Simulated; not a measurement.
# Charge state +1 of V_C-Sb_C in C (Fd-3m), part 2 of 2

Aim: the structure, spin and electronic states of V_C-Sb_C in C (Fd-3m) with charge +1. The model is a cell of 128 host atoms with 1 site emptied and Sb put on another atom's site.

Plane-wave PAW DFT, PBEsol; relaxation and single points of a defect supercell at fixed charge in a uniform background.

So far: Starting point; Relaxation, PBEsol.

### Step 3. Single point

Level of this step: plane-wave PAW DFT, PBEsol; single point of a charged defect supercell on the structure relaxed with PBEsol; PAW set soft_1.

The relaxed structure is kept and the sampling changed to a 2×2×2 shifted mesh. This run also reports how far each state near the gap is spread.

The sampling is now a 2×2×2 shifted mesh.

qp1.point/input.yaml

```yaml
crystal:
  checkpoint: "../qp1.relax_smeared.run"
  host: checkpoint
total_charge: 1
basis:
  ecutwfc: 420
  xc_grid: 2
hamiltonian:
  xc: pbesol
  pseudopotentials: { kind: paw, paw: { folder: soft_1 }, xc_functional: pbe }
kpoints:
  mp_grid: { grid: [2, 2, 2], shift: [0.5, 0.5, 0.5] }
scf:
  occupations: { method: fermi_dirac, width: 0.01 }
  max_iter: 80
output:
  forces: true
  eigenvalues: true
  charged_corrections:
    epsilon: 5.87
    static_epsilon: 5.87
    defect_position: [0.40625, 0.53125, 0.53125]
  eigenstates: { localisation: true }
  populations: true
checkpoint:
  read: "../qp1.relax_smeared.run"
  write: "../qp1.point.run"
  compress: false
  write_wavefunctions: false
  write_every: 100000
```

The run is started by

```
> dft run input.yaml --threads 4 --pin off --max-ram 15073MiB --backend cpu --events-out ev --progress --plain --runs-dir out
```

Numbers of over 12 decimals in the logs are rounded to 6 here.

Log:

```text
[...]
Warning: the atoms were moved onto the symmetric positions of the space group found under crystal.symmetry.tolerance 1.0e-5 (fractional; [...]
Warning: checkpoint.read: the run can stay near the saved state's solution: 40 site(s) moved relative to the saved geometry (max |Δs| = 2.283e-6 fractional); [...]
crystal.checkpoint: the structure is that of <dir>, a `relax` run, at its step 9: its result, under pbesol at a charge of 1 e; 127 atoms read, 0 with a starting moment; crystal.structure_sha256 for this input is
[...]
Crystal: 127 atoms, lattice volume = 718.100 Å³
Basis set: ecut = 420 eV, 14163 PW (Γ), exchange–correlation on 144×144×144 points (8 copies of the dense FFT grid, shifted against one another)
Bands: 386, of which v1, the nominal top of the filled ones, is band 259 counted from 1 (258 counted from 0)
Symmetry: 2 space group operations
[...]
k-points: 3 of 8 (time reversal used)
[...]
iter 1 solved again at ethr=2.64e-4 eV; its pass at ethr=3.10e-3 eV (dr2=1.37e0 eV) is discarded
[...]
SCF iter   7: F=-37492.545426 eV  HF=-37492.545426 eV  |F-HF|=1.50e-9  |Δ(HF+E_count)|=   3.43e-9  Δρ=7.30e-7  dr2=3.43e-9  ethr=1.93e-11  ⟨swp⟩=11.7  Hψ=5917  notcnv=0
SCF 1 converged in 7 iterations: F = -37492.545426 eV  dr2 = 3.43e-9
[...]
SCF converged after 7 iterations
Free energy (F): -37492.545426 eV
[...]
Internal energy: -37492.544655 eV  (E = F + TS)
E sigma→0 (E₀):  -37492.545040 eV
Entropy (-TS):   -0.000771 eV (-0.006 meV/atom)
Fermi energy:    14.305655 eV
[...]
--- Forces (eV/Å), atoms counted from 1 ---
  atom   1  C      0.01422487     0.04856494     0.04856494
  atom   2  C     -0.00549243    -0.03884256    -0.03884256
  [... 50 atoms left out ...]
  atom  53  C     -0.19671451    -0.30569208    -0.30569208
  atom  54  Sb     0.00201627     0.00351511     0.00351511
  atom  55  C     -0.55872097    -0.08662900    -0.00822671
  [... 4 atoms left out ...]
  atom  60  C      0.32412675    -0.07842825    -0.00522773
  atom  61  C     -0.55872097    -0.00822671    -0.08662900
  [... 16 atoms left out ...]
  atom  78  C      0.56282260     0.01015842     0.08745343
  [... 4 atoms left out ...]
  atom  83  C     -0.11330827    -0.05217775    -0.04576627
  atom  84  C      0.56282260     0.08745343     0.01015842
  atom  85  C      0.19876544     0.30598878     0.30598878
  [... 4 atoms left out ...]
  atom  90  C     -0.32641581     0.00363831     0.08105163
  [... 37 atoms left out ...]
  max |Σ_I F_I| component: 3.09e-7 eV/Å
--- Charged-cell corrections in eV (Makov–Payne, q = +1.000 e, ε = 5.870) ---
[...]
E_corr1          = +0.395605  (monopole, q²α_M/2εL)
[...]
--- Band table (eV) ---
[...]
[... further k-points left out ...]
--- Löwdin populations: 127 sites ---
  site symbol       q [e]
     0      C      3.9815
     1      C      3.9816
  [... 50 atoms left out ...]
    52      C      4.2295
    53     Sb     13.3738
    54      C      4.1927
  [... 4 atoms left out ...]
    59      C      3.9880
    60      C      4.1927
  [... 16 atoms left out ...]
    77      C      4.1926
  [... 4 atoms left out ...]
    82      C      3.9882
    83      C      4.1926
    84      C      4.2295
  [... 4 atoms left out ...]
    89      C      3.9880
  [... 37 atoms left out ...]
  spilling = 0.003311 (of n_electrons = 518.000000)
```

Wall time 71 s (4 threads of Arm Neoverse V2, shared host); peak memory 4 GiB.

Under PBEsol at a 2×2×2 shifted mesh the largest force component on this structure is 0.56 eV/Å, so it isn't at rest in these settings.

States next to the filling edge at the first k-point, on the run's own zero (eigenstates.tsv). The participation number counts the atoms that a state is spread over, of 127; bands count from 0.

| spin | band | energy (eV) | occupation | participation | largest share on | share |
| --- | --- | --- | --- | --- | --- | --- |
| both | 253 | 12.507 | 2.00 | 114.5 | C56 | 0.01 |
| both | 254 | 12.656 | 2.00 | 44.7 | Sb54 | 0.06 |
| both | 255 | 12.913 | 2.00 | 108.8 | C85 | 0.02 |
| both | 256 | 13.253 | 2.00 | 98.7 | C55 | 0.02 |
| both | 257 | 13.415 | 2.00 | 116.3 | C1 | 0.01 |
| both | 258 | 14.264 | 1.97 | 15.9 | C53 | 0.16 |
| both | 259 | 14.716 | 0.00 | 18.0 | C55 | 0.11 |
| both | 260 | 18.166 | 0.00 | 53.5 | Sb54 | 0.09 |
| both | 261 | 18.239 | 0.00 | 99.7 | Sb54 | 0.04 |
| both | 262 | 18.298 | 0.00 | 103.4 | Sb54 | 0.04 |
| both | 263 | 18.360 | 0.00 | 124.4 | C46 | 0.01 |

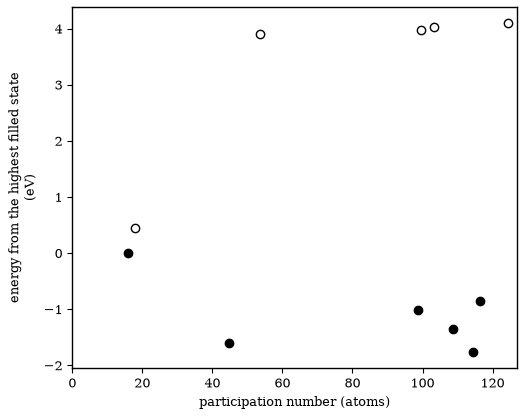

States next to the filling edge at the first k-point: energy against spread. Filled marks are occupied, open marks empty.

Under PBEsol at the first k-point of a 2×2×2 shifted mesh, the highest filled state is spread over 16 of 127 atoms, and the lowest empty one, 0.45 eV above it, is spread over 18 of 127 atoms.

Valence electrons by atom (Löwdin), nearest atoms first, with the excess over far atoms of the same element, which can also hold differences between inequivalent host sites (the log counts sites from 0):

| atom | distance from the centre (Å) | electrons | excess |
| --- | --- | --- | --- |
| Sb54 | 0.01 | 13.374 | - |
| C53 | 2.06 | 4.230 | 0.248 |
| C85 | 2.06 | 4.230 | 0.248 |
| C84 | 2.09 | 4.193 | 0.211 |
| C61 | 2.09 | 4.193 | 0.211 |
| C78 | 2.10 | 4.193 | 0.211 |
| C55 | 2.10 | 4.193 | 0.211 |
| C90 | 2.67 | 3.988 | 0.007 |

From the caveats of place-levels on the PBEsol run of this state at a 2×2×2 shifted mesh, each cut to its opening words:

- charge +1: it parts from the run at its places by a charge that spreads by about 1.7 Å along one vector (1.4 Å or more is wide), by its potential at epsilon 5.87, taken [...]

### Step 4. Results

* charge: +1
* total moment: none, the run has no spin polarisation
* energy gained in the first finished relaxation of this state as set up: 25.09 eV, from the randomly displaced start
* largest displacement from the ideal sites: 0.76 Å
* atoms nearest to the centre: Sb 0.01, C 2.06, C 2.06, C 2.09, C 2.09, C 2.10, C 2.10 Å
* highest filled state at the first k-point: spread over 16 of 127 atoms
* lowest empty state at the first k-point: 0.45 eV above it, spread over 18 of 127 atoms

At charge +1 the cell relaxes by 25.09 eV from its start (a figure that depends in part on that start) in its first finished relaxation; after the last one (PBEsol) atoms stand up to 0.76 Å from the ideal sites; at the first k-point the highest filled state is spread over 16 of 127 atoms and the lowest empty one lies 0.45 eV above it. place-levels (PBEsol) holds charge +1 at 0 μB (lowest) and 2 μB (0.05 eV over the lowest), and puts (+1/0) at 0.34 eV above the valence top, with a gap of 4.02 eV. The energy fell by 25.093 eV from the randomly displaced start; against the sites as typed, Sb54 ends farthest off, by 0.76 Å, once the mean shift is taken out. Against a neutral run at the same places, place-levels reads the difference in charge as wide (1.71 Å where it is widest against the cell, wide from 1.42 Å); the carrier so read can be that of either run. Fixed occupations did not converge here, and a width of 0.01 eV did. Limits: PBEsol makes the gap too small and tends to spread out bound carriers; spin–orbit coupling, which can matter with heavy atoms, is left out; force components of up to 0.56 eV/Å remain in a run at the final settings.

[Logs are printed without paths, hosts, clocks, repeated set-up lines and the standing remarks that a program may print on its own settings, such as how far it seeks lower states.]

[Hosts, paths, dates, database ids (printed as entryN), source tags and the programs' standing remarks are cut or masked in the printed files.]

[A defect's name tells the site on which it was built; relaxed atoms can leave that site.]

[For some hosts the program warned that the k-mesh of the response run may be too coarse for force constants and the static dielectric constant; such warnings are not shown here.]
